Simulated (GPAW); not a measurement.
# Optical spectrum of GaP, level by level, part 2 of 2

How far do the settings move the optical read-outs of GaP?

GPAW 26.7.0; DFT, PBE, plane-wave PAW (GPAW data sets), scalar-relativistic, RPA, optical limit.

So far. Step 5 (Scissors of 3 eV): ε∞ goes from 9.40 to 6.15 and the main peak goes from 4.46 to 7.46 eV, at about the same cost with the bands' step included (this step alone took 7.9 s, against 7.9 s). Step 6 (ALDA kernel): ε∞ goes from 9.40 to 9.91 and the main peak goes from 4.46 to 4.45 eV, at about the same cost with the bands' step included (this step alone took 9.2 s, against 7.9 s).

### 7. ALDA kernel with scissors of 0.5 eV (continued)

Level of this step: DFT, PBE, plane-wave PAW (GPAW data sets), scalar-relativistic, linear-response TDDFT with the ALDA kernel, optical limit (GPAW).

The Im ε has structure finer than the step of the table below, so its rows give means over 0.5 eV, whole bins alone (the curve runs from 0 to 14.0 eV). Peaks (eV: height): base run 2.86: 10.1, 4.47: 21.8, 5.08: 19.6, 6.66: 8.99; ALDA kernel with scissors of 0.5 eV 3.34: 11.1, 4.93: 23.6, 5.56: 20.0.

The runs together. Table of Im ε by photon energy; means over each step:

```
photon energy (eV)  base run  ALDA kernel with scissors of 0.5 eV
               0.5    0.0629                               0.0457
               1.0     0.147                                0.101
               1.5     0.338                                0.184
               2.0     0.950                                0.385
               2.5      3.13                                 1.05
               3.0      8.45                                 3.48
               3.5      9.95                                 9.35
               4.0      13.9                                 11.2
               4.5      18.1                                 15.8
               5.0      17.1                                 19.6
               5.5      9.84                                 17.7
               6.0      7.74                                 9.63
               6.5      7.57                                 7.76
               7.0      4.87                                 7.67
               7.5      3.55                                 4.59
               8.0      2.71                                 3.47
               8.5      2.45                                 2.64
               9.0      2.37                                 2.44
               9.5      1.86                                 2.35
              10.0      1.69                                 1.82
              10.5      1.44                                 1.70
              11.0      1.21                                 1.38
              11.5     0.993                                 1.19
              12.0     0.812                                0.950
              12.5     0.740                                0.773
              13.0     0.597                                0.713
              13.5     0.545                                0.563
```

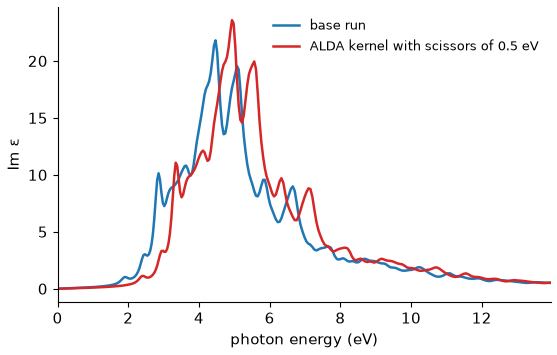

Im ε against photon energy.

ε∞ goes from 9.40 to 9.01 and the main peak goes from 4.46 to 4.95 eV, at about the same cost with the bands' step included (this step alone took 9.3 s, against 7.9 s). Kernel and scissors change together here, so their effects are mixed.

### 8. ALDA kernel with scissors of 1 eV

File df.py:

```python
from gpaw.response.df import DielectricFunction

df = DielectricFunction('full.gpw', frequencies={'type': 'nonlinear', 'domega0': 0.03, 'omega2': 8},
                        ecut=70,
                        eta=0.12,
                        nbands=28,
                        eshift=1,
                        txt='df.txt')
for direction in ['x']:
    df.get_dielectric_function(xc='ALDA', direction=direction, filename=f'df_{direction}.csv')
```

The run is started by

```
$ OMP_NUM_THREADS=1 python df.py
```

Numbers of over 12 decimals in the logs are rounded to 6 here.

The log of the run:

```text
Using integrator: PointIntegrator
NonLinearFrequencyDescriptor(from 0.000 to 46.548 eV, 456 points)
Nonperiodic BCs:  [False False False]
Using integrator: PointIntegrator
NonLinearFrequencyDescriptor(from 0.000 to 46.548 eV, 456 points)
Nonperiodic BCs:  [False False False]

Calculating chi0 body with:
    Ground state adapter containing:
    Number of spins: 1
    Number of kpoints: 2197
    Number of irreducible kpoints: 84
    Number of completely occupied states: 4
    Number of partially occupied states: 4

    Linear response parametrization:
    q_c: [0.0, 0.0, 0.0]
[...]
Calculating chi0 optical extensions with:
    Ground state adapter containing:
    Number of spins: 1
    Number of kpoints: 2197
    Number of irreducible kpoints: 84
    Number of completely occupied states: 4
    Number of partially occupied states: 4

    Linear response parametrization:
    Number of frequency points: 456
    Planewave cutoff: 70.0
    Number of bands: 28
    Number of planewaves: 59
    Broadening (eta): 0.12
Integrating chi0 head and wings.

Symmetries of q_c:
    Direct symmetries (Uq -> q): 24
    Indirect symmetries (TUq -> q): 24
In total 48 allowed symmetries.

84 groups of equivalent kpoints. 96.176604% reduction.

Integral kind: spectral function wings
```

Run time: 9.3 s. Hardware: 1 thread of Arm Neoverse V1, shared host; peak memory 0.55 GiB.

Numbers from this step:

| Quantity | Value |
| --- | --- |
| electronic dielectric constant ε∞, mean over x, y and z (by symmetry where fewer were run) | 8.278 |
| main peak of Im epsilon, first axis | 5.448 eV |

The Im ε has structure finer than the step of the table below, so its rows give means over 1 eV, whole bins alone (the curve runs from 0 to 14.0 eV). Peaks (eV: height): base run 2.9: 10.1, 4.5: 21.8, 5.1: 19.6, 6.7: 8.99; ALDA kernel with scissors of 1 eV 3.8: 11.1, 5.5: 23.5, 6.1: 19.9, 7.6: 8.86.

The runs together. Im ε against photon energy; means over each step:

```
photon energy (eV)  base run  ALDA kernel with scissors of 1 eV
                 1     0.156                             0.0712
                 2      1.17                              0.210
                 3      7.56                               1.30
                 4      14.6                               8.42
                 5      15.4                               16.3
                 6      7.67                               15.9
                 7      5.43                               7.78
                 8      2.86                               5.26
                 9      2.31                               2.81
                10      1.70                               2.30
                11      1.17                               1.69
                12     0.822                               1.15
                13     0.615                              0.793
```

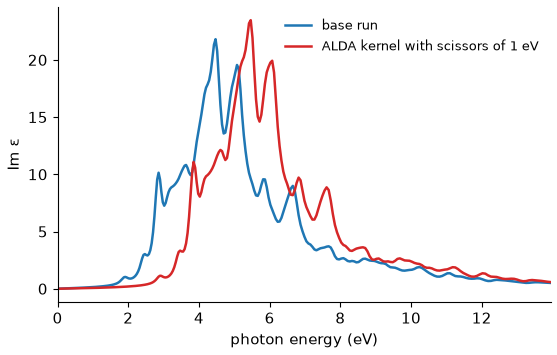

Im ε against photon energy.

ε∞ goes from 9.40 to 8.28 and the main peak goes from 4.46 to 5.45 eV, at about the same cost with the bands' step included (this step alone took 9.3 s, against 7.9 s). Kernel and scissors change together here, so their effects are mixed.

### 9. The ladder

Times include the step that made the bands; memory is that of the last step alone.

Times are for 1 thread of Arm Neoverse V1, shared host. The runs compared:

```
no.                                  run  electronic dielectric constant ε∞, mean over x, y and z (by symmetry where fewer were run)  main peak of Im epsilon, first axis (eV)  time  memory (GiB)
  1             dielectric function, RPA                                                                                       9.401                                     4.462  69 s          0.27
  2                     scissors of 2 eV                                                                                       6.894                                     6.460  69 s          0.27
  3                     scissors of 3 eV                                                                                       6.153                                     7.459  69 s          0.27
  4                          ALDA kernel                                                                                       9.912                                     4.449  70 s          0.55
  5  ALDA kernel with scissors of 0.5 eV                                                                                       9.005                                     4.948  70 s          0.55
  6    ALDA kernel with scissors of 1 eV                                                                                       8.278                                     5.448  70 s          0.55
```

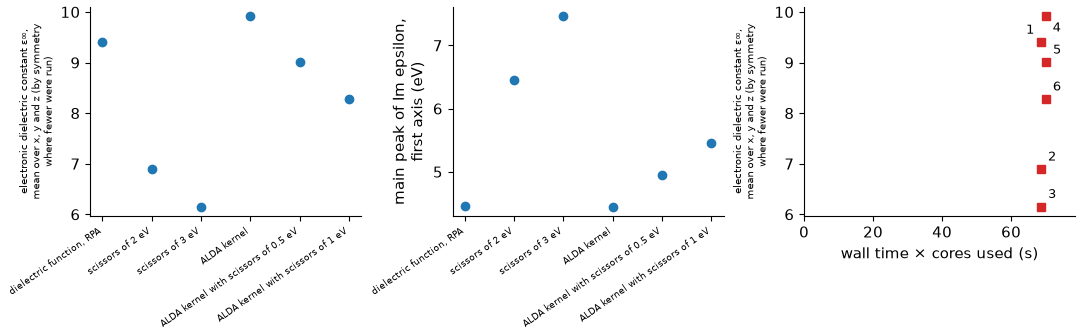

The series as plots; the last panel sets the first result against cost, with the runs numbered as in the table.

### 10. Results

| Item | Value |
| --- | --- |
| electronic dielectric constant ε∞, mean over x, y and z (by symmetry where fewer were run) (RPA) | 9.40 |
| main peak of Im epsilon, first axis | 4.46 eV |

**Reading.** ε∞ moves most in “scissors of 3 eV” (-35 %), “scissors of 2 eV” (-27 %) and “ALDA kernel with scissors of 1 eV” (-12 %). On the mesh the gap is 1.63 eV and the least direct gap 1.89 eV, so on this mesh the band edges lie at different points. Across the runs of step 9 the electronic dielectric constant ε∞, mean over x, y and z (by symmetry where fewer were run) runs from 6.15 (scissors of 3 eV) to 9.91 (ALDA kernel). In the base spectrum excitons and phonon-assisted transitions are missing; PBE gaps are as a rule too small, which pulls the onset down and ε∞ up. The sum runs over mesh points, so small or evenly spaced maxima can still be ripples of the mesh.

[Machine, clock and banner lines and Python warnings are left out of the logs.]

[Logs are printed without paths, hosts, clocks, repeated set-up lines and the standing remarks that a program may print on its own settings, such as how far it seeks lower states.]

[Hosts, paths, dates, database ids (printed as entryN), source tags and the programs' standing remarks are cut or masked in the printed files.]
